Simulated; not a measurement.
# Charge state −1 of Al_C in C (Fd-3m)

One charge state (−1) of a substitutional impurity in C (Fd-3m), run in a cell of 128 host atoms with 1 C taken out and 1 Al put in.

Calculated with an electronic-structure code; plane-wave PAW DFT, PBEsol; relaxation and single points of a defect supercell at fixed charge in a uniform background.

**1. The structure**

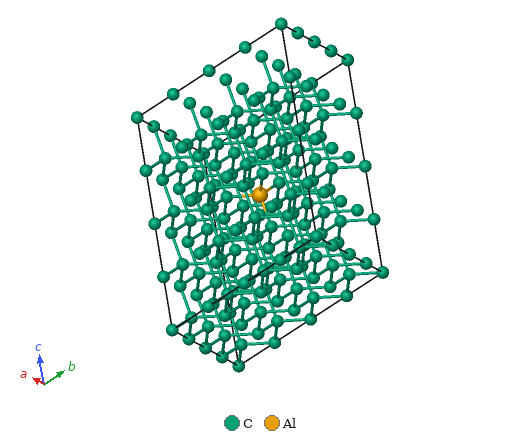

The starting structure, seen slightly off an axis (carbon teal, aluminium orange). Bonds to atoms that aren't drawn are left out. Some periodic images of atoms are drawn too.

The cell holds 128 atoms: 127 C and 1 Al. Its edges and angles: a = 10.052 Å, b = 10.052 Å, c = 10.052 Å, α = 60.0°, β = 60.0°, γ = 60.0°. It derives from C (space group Fd-3m). Nearest the centre at fractional (0.500, 0.500, 0.500): Al85 at 0.00 Å, C86 at 1.54 Å, C54 at 1.54 Å, C78 at 1.54 Å, C84 at 1.54 Å, C53 at 2.51 Å, C55 at 2.51 Å, C83 at 2.51 Å. The cell carries charge −1.

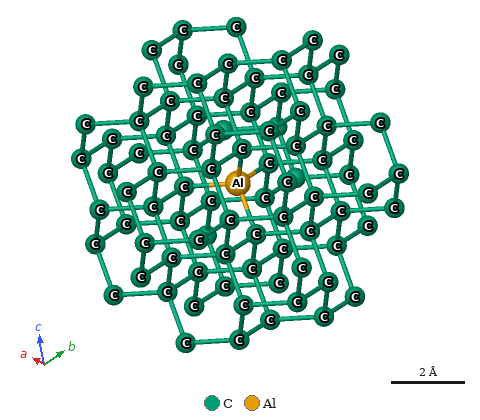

The atoms within 5 Å of the centre.

Known beforehand: the electronic dielectric constant, 5.87, and the static one, 5.87, from a response run on this crystal (DFPT, PBEsol) at that run's own cell.

The cell's shortest repeat is 10.1 Å.

**2. Relaxing the atoms, PBEsol**

Each atom starts 0.05 Å or so off its site in a random direction: a symmetric start keeps its symmetry, and would miss off-centre moves and Jahn–Teller distortions. Forces are taken at one point at (¼, ¼, ¼). The cell holds 1 electron more than the neutral one, with a uniform background that keeps it neutral on the whole.

Input file qm1.relax/input.yaml:

```yaml
crystal:
  lattice:
    - [0.0, 7.10752372, 7.10752372]
    - [7.10752372, 0.0, 7.10752372]
    - [7.10752372, 7.10752372, 0.0]
  atoms:
    - { symbol: C, position: [0.0, 0.0, 0.0] }
    - { symbol: C, position: [0.0625, 0.0625, 0.0625] }
[... 19 atom lines left out ...]
    - { symbol: C, position: [0.0625, 0.5625, 0.5625] }
[... 1 atom line left out ...]
    - { symbol: C, position: [0.0625, 0.5625, 0.8125] }
[... 21 atom lines left out ...]
    - { symbol: C, position: [0.3125, 0.3125, 0.5625] }
    - { symbol: C, position: [0.25, 0.25, 0.75] }
    - { symbol: C, position: [0.3125, 0.3125, 0.8125] }
[... 3 atom lines left out ...]
    - { symbol: C, position: [0.3125, 0.5625, 0.3125] }
    - { symbol: C, position: [0.25, 0.5, 0.5] }
    - { symbol: C, position: [0.3125, 0.5625, 0.5625] }
    - { symbol: C, position: [0.25, 0.5, 0.75] }
    - { symbol: C, position: [0.3125, 0.5625, 0.8125] }
[... 2 atom lines left out ...]
    - { symbol: C, position: [0.25, 0.75, 0.25] }
    - { symbol: C, position: [0.3125, 0.8125, 0.3125] }
    - { symbol: C, position: [0.25, 0.75, 0.5] }
    - { symbol: C, position: [0.3125, 0.8125, 0.5625] }
    - { symbol: C, position: [0.25, 0.75, 0.75] }
[... 6 atom lines left out ...]
    - { symbol: C, position: [0.5625, 0.0625, 0.5625] }
[... 1 atom line left out ...]
    - { symbol: C, position: [0.5625, 0.0625, 0.8125] }
[... 3 atom lines left out ...]
    - { symbol: C, position: [0.5625, 0.3125, 0.3125] }
    - { symbol: C, position: [0.5, 0.25, 0.5] }
    - { symbol: C, position: [0.5625, 0.3125, 0.5625] }
    - { symbol: C, position: [0.5, 0.25, 0.75] }
    - { symbol: C, position: [0.5625, 0.3125, 0.8125] }
[... 1 atom line left out ...]
    - { symbol: C, position: [0.5625, 0.5625, 0.0625] }
    - { symbol: C, position: [0.5, 0.5, 0.25] }
    - { symbol: C, position: [0.5625, 0.5625, 0.3125] }
    - { symbol: Al, position: [0.5, 0.5, 0.5] }
    - { symbol: C, position: [0.5625, 0.5625, 0.5625] }
    - { symbol: C, position: [0.5, 0.5, 0.75] }
    - { symbol: C, position: [0.5625, 0.5625, 0.8125] }
[... 1 atom line left out ...]
    - { symbol: C, position: [0.5625, 0.8125, 0.0625] }
    - { symbol: C, position: [0.5, 0.75, 0.25] }
    - { symbol: C, position: [0.5625, 0.8125, 0.3125] }
    - { symbol: C, position: [0.5, 0.75, 0.5] }
    - { symbol: C, position: [0.5625, 0.8125, 0.5625] }
[... 7 atom lines left out ...]
    - { symbol: C, position: [0.8125, 0.0625, 0.5625] }
[... 4 atom lines left out ...]
    - { symbol: C, position: [0.75, 0.25, 0.25] }
    - { symbol: C, position: [0.8125, 0.3125, 0.3125] }
    - { symbol: C, position: [0.75, 0.25, 0.5] }
    - { symbol: C, position: [0.8125, 0.3125, 0.5625] }
    - { symbol: C, position: [0.75, 0.25, 0.75] }
[... 2 atom lines left out ...]
    - { symbol: C, position: [0.8125, 0.5625, 0.0625] }
    - { symbol: C, position: [0.75, 0.5, 0.25] }
    - { symbol: C, position: [0.8125, 0.5625, 0.3125] }
    - { symbol: C, position: [0.75, 0.5, 0.5] }
[... 5 atom lines left out ...]
    - { symbol: C, position: [0.75, 0.75, 0.25] }
[... 4 atom lines left out ...]
    - { symbol: C, position: [0.8125, 0.8125, 0.8125] }
  host:
    repeats: [4, 4, 4]
    atoms:
      - { symbol: C, position: [0.0, 0.0, 0.0] }
      - { symbol: C, position: [0.25, 0.25, 0.25] }
total_charge: -1
basis:
  ecutwfc: 420
  xc_grid: 2
hamiltonian:
  xc: pbesol
  pseudopotentials: { kind: paw, paw: { folder: soft_1 }, xc_functional: pbe }
kpoints:
  mp_grid: { grid: [1, 1, 1], shift: [0.25, 0.25, 0.25] }
scf:
  occupations: { method: fixed }
  max_iter: 80
output:
  forces: true
  charged_corrections:
    epsilon: 5.87
    static_epsilon: 5.87
    defect_position: [0.5, 0.5, 0.5]
relax:
  f_tol: 0.02
  max_steps: 80
  random_displacement: { amplitude: 0.05, seed: 6931 }
checkpoint:
  write: "../qm1.relax.run"
  compress: false
  write_wavefunctions: true
  write_every: 100000
```

Launch:

```sh
$ dft run input.yaml --threads 4 --pin off --max-ram 7536MiB --backend cpu --events-out ev --progress --plain --runs-dir out
```

Numbers of over 12 decimals in the logs are rounded to 6 here.

Log:

```text
[... repeated set-up lines and file paths are left out, and long positions are rounded to six places ...]
Engine: dft, aarch64-unknown-linux-gnu
Pseudopotentials: kind: paw
Pseudopotential: C, paw, valence charge 4, recommended cutoff 420 eV (normal), soft_1/C.paw
Pseudopotential: Al, paw, valence charge 3, recommended cutoff 420 eV (normal), soft_1/Al.paw
Functional definition: PBEsol
  exchange = pbesol_x
  correlation = pbesol_c
Crystal: 128 atoms, lattice volume = 718.100 Å³
Basis set: ecut = 420 eV, 14163 PW (Γ), exchange–correlation on 144×144×144 points (8 copies of the dense FFT grid, shifted against one another)
Bands: 384, of which v1, the nominal top of the filled ones, is band 256 counted from 1 (255 counted from 0)
Symmetry: 1 space group operations
k-points: 1
Non-local potential: C, projectors of the file, l = 0: 2, l = 1: 2, l = 2: 1
Non-local potential: Al, projectors of the file, l = 0: 2, l = 1: 2, l = 2: 1
PAW form: soft (Blöchl's): semilocal exchange-correlation on the pseudo side does not see the compensation charge
PAW frozen core: C, regenerated for the run's functional, and the local potential with it (the file was generated under x = pbe(κ = 0.804, μ = 0.219515), c = pbe(β = 0.066725))
PAW frozen core: Al, regenerated for the run's functional, and the local potential with it (the file was generated under x = pbe(κ = 0.804, μ = 0.219515), c = pbe(β = 0.066725))
PAW one-centre angular grid: C, 110 points (default); XC on 64 Gauss nodes
PAW one-centre angular grid: Al, 110 points (default); XC on 64 Gauss nodes
Initial density: superposition of atomic densities (chi_scale 0.1, normalization cell, long waves kept (reshape's long-wave potential 0.15 eV rms))
Initial wavefunctions: pseudopotential atomic-orbital guess
Functional: x = pbesol(κ = 0.804, μ = 0.123457), c = pbesol(β = 0.046)
SCF iter   1: F=—  HF=-31858.424650 eV  |F-HF|=—  |Δ(HF+E_count)|=         —  Δρ=1.47e-1  dr2=1.26e2  ethr=3.10e-3  ⟨swp⟩=5.0  Hψ=1300  notcnv=0  defer=123
preconditioner: auto → Resta (q_TF=auto, 2.579 Å⁻¹)  ε∞=4.3  [insulator: Δε(μ)=4.542 eV  Ē_g=17.213 eV  n_scr=180 (ndim 8)  ℏωp=31.4 eV  f_vac=0.000  ε∞_Penn≈4.3]
SCF iter   2: F=—  HF=-31824.254074 eV  |F-HF|=—  |Δ(HF+E_count)|=    3.42e1  Δρ=7.76e-2  dr2=3.30e1  ethr=3.10e-3  ⟨swp⟩=3.0  Hψ=663  notcnv=0  defer=122
SCF iter   3: F=—  HF=-31811.792035 eV  |F-HF|=—  |Δ(HF+E_count)|=    1.25e1  Δρ=9.83e-3  dr2=5.39e-1  ethr=3.10e-3  ⟨swp⟩=3.0  Hψ=536  notcnv=0  defer=122
SCF iter   4: F=—  HF=-31811.780520 eV  |F-HF|=—  |Δ(HF+E_count)|=   1.15e-2  Δρ=3.05e-3  dr2=3.52e-2  ethr=1.05e-4  ⟨swp⟩=3.0  Hψ=650  notcnv=0  defer=126
SCF iter   5: F=—  HF=-31811.801389 eV  |F-HF|=—  |Δ(HF+E_count)|=   2.09e-2  Δρ=7.05e-4  dr2=2.57e-3  ethr=6.88e-6  ⟨swp⟩=2.0  Hψ=509  notcnv=0  defer=126
SCF iter   6: F=—  HF=-31811.801201 eV  |F-HF|=—  |Δ(HF+E_count)|=   1.88e-4  Δρ=1.48e-4  dr2=9.97e-5  ethr=5.01e-7  ⟨swp⟩=2.0  Hψ=513  notcnv=0  defer=126
SCF iter   7: F=-31811.801239 eV  HF=-31811.801239 eV  |F-HF|=3.47e-8  |Δ(HF+E_count)|=   3.78e-5  Δρ=3.39e-5  dr2=4.57e-6  ethr=1.95e-9  ⟨swp⟩=5.0  Hψ=1027  notcnv=0
SCF 1 converged in 7 iterations: F = -31811.801239 eV  dr2 = 4.57e-6
  greatest PAW one-centre occupation: 0.749 electrons in one spin orbital (limit 2), on the Al atom at site 84 (counted from 0), in its partial waves of l = 0
relax step   1: F+E_penalty+E_count = -31811.80123903 eV  Δ(F+E_penalty+E_count) = +0.000e0 eV  max|allowed force component| = 1.088e1 eV/Å  Δτ_max = 0.0000 Å  (7 SCF iters, dr2 threshold 1.00e-5 eV, accepted)
[... the SCF cycles and remarks between the steps are left out from here to the last step ...]
relax step   2: F+E_penalty+E_count = -31822.42128131 eV  Δ(F+E_penalty+E_count) = -1.062e1 eV  max|allowed force component| = 5.146e0 eV/Å  Δτ_max = 0.1241 Å  (5 SCF iters, dr2 threshold 1.00e-4 eV, accepted)
relax step   3: F+E_penalty+E_count = -31825.10415356 eV  Δ(F+E_penalty+E_count) = -2.683e0 eV  max|allowed force component| = 4.814e-1 eV/Å  Δτ_max = 0.1242 Å  (5 SCF iters, dr2 threshold 1.00e-4 eV, accepted)
relax step   4: F+E_penalty+E_count = -31825.10514685 eV  Δ(F+E_penalty+E_count) = -9.933e-4 eV  max|allowed force component| = 3.046e-1 eV/Å  Δτ_max = 0.0211 Å  (5 SCF iters, dr2 threshold 1.45e-5 eV, accepted)
relax step   5: F+E_penalty+E_count = -31825.12785559 eV  Δ(F+E_penalty+E_count) = -2.271e-2 eV  max|allowed force component| = 5.163e-2 eV/Å  Δτ_max = 0.0077 Å  (4 SCF iters, dr2 threshold 5.80e-6 eV, accepted)
SCF iter   1: F=—  HF=-31825.128969 eV  |F-HF|=—  |Δ(HF+E_count)|=         —  Δρ=1.37e-4  dr2=8.53e-5  ethr=2.56e-7  ⟨swp⟩=4.0  Hψ=717  notcnv=0  defer=126
SCF iter   2: F=—  HF=-31825.128240 eV  |F-HF|=—  |Δ(HF+E_count)|=   7.30e-4  Δρ=6.85e-5  dr2=1.81e-5  ethr=1.67e-8  ⟨swp⟩=3.0  Hψ=566  notcnv=0  defer=119
SCF iter   3: F=—  HF=-31825.128234 eV  |F-HF|=—  |Δ(HF+E_count)|=   5.77e-6  Δρ=8.63e-6  dr2=3.23e-7  ethr=3.54e-9  ⟨swp⟩=2.0  Hψ=461  notcnv=0  defer=119
SCF iter   4: F=-31825.128234 eV  HF=-31825.128234 eV  |F-HF|=3.41e-9  |Δ(HF+E_count)|=   4.46e-8  Δρ=1.92e-6  dr2=1.92e-8  ethr=1.95e-11  ⟨swp⟩=4.0  Hψ=952  notcnv=0
SCF 6 converged in 4 iterations: F = -31825.128234 eV  dr2 = 1.92e-8
relax step   6: F+E_penalty+E_count = -31825.12823376 eV  Δ(F+E_penalty+E_count) = -3.782e-4 eV  max|allowed force component| = 1.839e-2 eV/Å  Δτ_max = 0.0011 Å  (4 SCF iters, accepted)
NSCF: frozen V_eff on 1 k-points
the band table was solved once a step of the walk had ended and its energy, with any forces and stress, was formed, with the checks that follow a solve (1819 applications of the Hamiltonian). They found nothing against the state; [...]
SCF converged after 4 iterations
Free energy (F): -31825.128234 eV
Harris-Foulkes:  -31825.128234 eV  (|F-HF|=3.41e-9)
Internal energy: -31825.128234 eV  (E = F + TS)
E sigma→0 (E₀):  -31825.128234 eV
Fermi energy:    14.196897 eV
--- Per-component energies (eV) ---
  E_band       = 2339.790021
  E_kinetic    = 11544.989290
  E_local      = -7079.464096  (includes V_loc(G=0)·N_el)
  E_nonlocal   = 2938.733284
  E_hartree    = 1736.062689
  E_xc         = -6091.253066
  E_vxc        = -7530.815354  (∫ρ·V_xc dr)
  E_paw        = -12668.128046  (= ΣΔE_a)
  E_vpaw       = -1005.781319  (= ΣTr[D̂ρ^β])
  E_aug_tail   = 0.002606  (compensation charges beyond the density's cutoff)
  E_ewald      = -22208.769795
  E_core_change = 2.698901  (= ΣΔE_core)
  E_smearing   = -0.000000  (= −TS)
  E_closure    = 0.000000  (closes the sum)
  E_deformation_potential = -21.984748  (in the stress; not in F)
  Σ components = -31825.128234   (vs F -31825.128234, Δ=0.00e0)
--- Forces (eV/Å), atoms counted from 1 ---
  atom   1  C     -0.00143781     0.00075547     0.00004372
  atom   2  C      0.00020559     0.00053172    -0.00065286
  [... 50 atoms left out ...]
  atom  53  C     -0.00470372     0.00348847     0.00135343
  atom  54  C      0.01151549     0.00330607     0.00326689
  atom  55  C     -0.00591820     0.00027419     0.00099207
  [... 5 atoms left out ...]
  atom  61  C     -0.00725996    -0.00221063    -0.00038584
  [... 16 atoms left out ...]
  atom  78  C      0.00978745    -0.00252679    -0.00061262
  atom  79  C     -0.00722671     0.00369434    -0.00050645
  [... 4 atoms left out ...]
  atom  84  C      0.01202071    -0.00083545     0.00367831
  atom  85  Al    -0.01839486    -0.00307838    -0.00545716
  atom  86  C      0.00980990    -0.00202854    -0.00063832
  atom  87  C     -0.00762657     0.00113477     0.00161270
  [... 41 atoms left out ...]
  max |Σ_I F_I| component: 1.70e-5 eV/Å
--- Charged-cell corrections in eV (Makov–Payne, q = -1.000 e, ε = 5.870) ---
  F (periodic)     = -31825.128234  (uncorrected; the corrections below are reported, never added to it)
  E_corr1          = +0.395605  (monopole, q²α_M/2εL)
  F Makov-Payne    = -31824.732629  (F + E_corr1; no measured alignment; for a localised charge, not one spread in a band: unchecked)
  no potential alignment in this run, which stands beside a crystal: run the host's input off dft write-host-input, and read the two finished runs by dft place-levels (neither reads a slab, a wire or a sheet, whose cell leaves a vacuum)
--- Band table (eV) ---
  k-point 0: bands = ["-8.0311", "-7.1651", "-6.6176", "-6.6176", [... 376 left out ...] "24.4755", "24.5383", "24.5482", "24.5523"]
--- Relaxed structure (6 steps of the walk, 6 accepted, 0 SCFs on fresh bases) ---
  F+E_penalty+E_count = -31825.12823376 eV   max|allowed force component| = 1.839e-2 eV/Å
  atoms:
    - { symbol: C, position: [-6.50221960944596e-5, 4.7423494087778825e-5, -0.000358] }
    - { symbol: C, position: [0.062497, 0.062610, 0.062206] }
    [... 50 atoms left out ...]
    - { symbol: C, position: [0.244439, 0.501495, 0.501085] }
    - { symbol: C, position: [0.284432, 0.572008, 0.571609] }
    - { symbol: C, position: [0.244269, 0.501502, 0.752420] }
    [... 5 atoms left out ...]
    - { symbol: C, position: [0.244275, 0.752820, 0.501105] }
    [... 16 atoms left out ...]
    - { symbol: C, position: [0.571927, 0.284563, 0.571594] }
    - { symbol: C, position: [0.501376, 0.244419, 0.752406] }
    [... 4 atoms left out ...]
    - { symbol: C, position: [0.571918, 0.571993, 0.284156] }
    - { symbol: Al, position: [0.499793, 0.499973, 0.499558] }
    - { symbol: C, position: [0.571812, 0.571881, 0.571488] }
    - { symbol: C, position: [0.501413, 0.501543, 0.752165] }
    [... 41 atoms left out ...]
```

The job ended after 1.7 min (4 threads of Arm Neoverse V1, shared host; peak memory 1.9 GiB; 6.2 min of CPU time).

The steps of the relaxation:

| step | energy less that of the first step (eV) | largest force component (eV/Å) |
| --- | --- | --- |
| 1 | 0.0000 | 10.8764 |
| 2 | -10.6200 | 5.1464 |
| 3 | -13.3029 | 0.4814 |
| 4 | -13.3039 | 0.3046 |
| 5 | -13.3266 | 0.0516 |
| 6 | -13.3270 | 0.0184 |

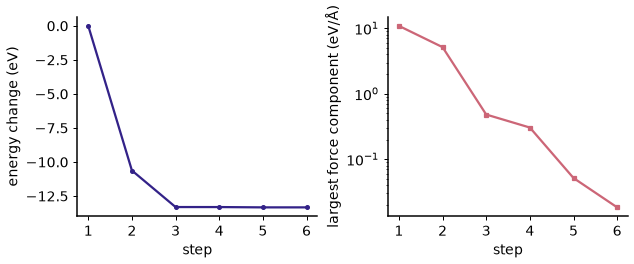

Energy and largest force along the relaxation.

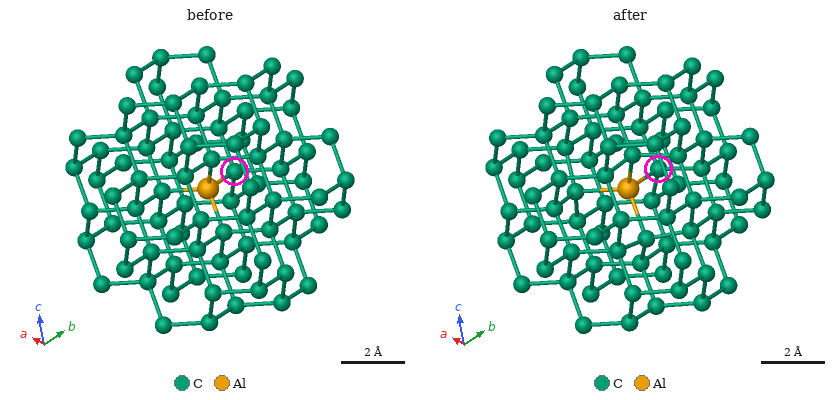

Before and after: the atoms that start within 5 Å of the centre. C54, which moves most, is ringed if it is among them.

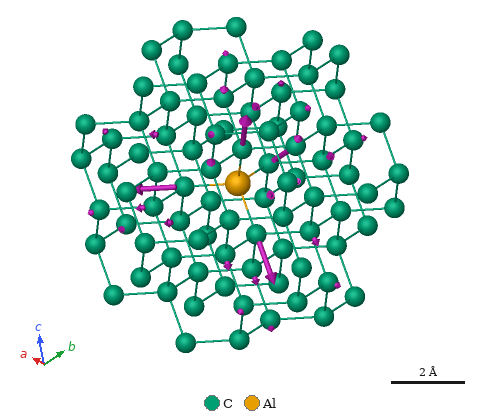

Displacements in the relaxation from the typed sites near the centre, exaggerated, the mean shift taken out; the longest in the cell stands for 0.23 Å.

The atoms that moved most (Å, from the sites as typed, ahead of the random displacement, the mean shift of all atoms taken out):

| atom | dx | dy | dz | length |
| --- | --- | --- | --- | --- |
| C54 | 0.134 | -0.132 | -0.132 | 0.230 |
| C84 | -0.132 | -0.132 | 0.134 | 0.230 |
| C78 | -0.132 | 0.134 | -0.132 | 0.230 |
| C86 | 0.132 | 0.133 | 0.133 | 0.229 |
| C55 | 0.030 | -0.021 | -0.030 | 0.047 |
| C61 | 0.030 | -0.030 | -0.021 | 0.047 |
| C109 | -0.030 | 0.030 | -0.021 | 0.047 |
| C91 | -0.021 | -0.030 | 0.030 | 0.047 |

The largest force component ends at 0.0184 eV/Å, within the tolerance of 0.02 eV/Å. The energy fell by 13.33 eV, counted from the randomly displaced start.

Neighbours of Al85 at the end:

| atom | distance (Å) |
| --- | --- |
| C54 | 1.767 |
| C84 | 1.768 |
| C78 | 1.768 |
| C86 | 1.772 |
| C53 | 2.551 |
| C83 | 2.552 |
| C77 | 2.552 |
| C61 | 2.555 |
| C93 | 2.555 |
| C55 | 2.555 |
| C79 | 2.555 |
| C87 | 2.555 |
| C91 | 2.555 |
| C117 | 2.556 |
| C115 | 2.556 |
| C109 | 2.556 |

(Continued in part 2 of 2.)

[Logs are printed without paths, hosts, clocks, repeated set-up lines and the standing remarks that a program may print on its own settings, such as how far it seeks lower states.]

[Hosts, paths, dates, database ids (printed as entryN), source tags and the programs' standing remarks are cut or masked in the printed files.]

[A defect's name tells the site on which it was built; relaxed atoms can leave that site.]

[For some hosts the program warned that the k-mesh of the response run may be too coarse for force constants and the static dielectric constant; such warnings are not shown here.]
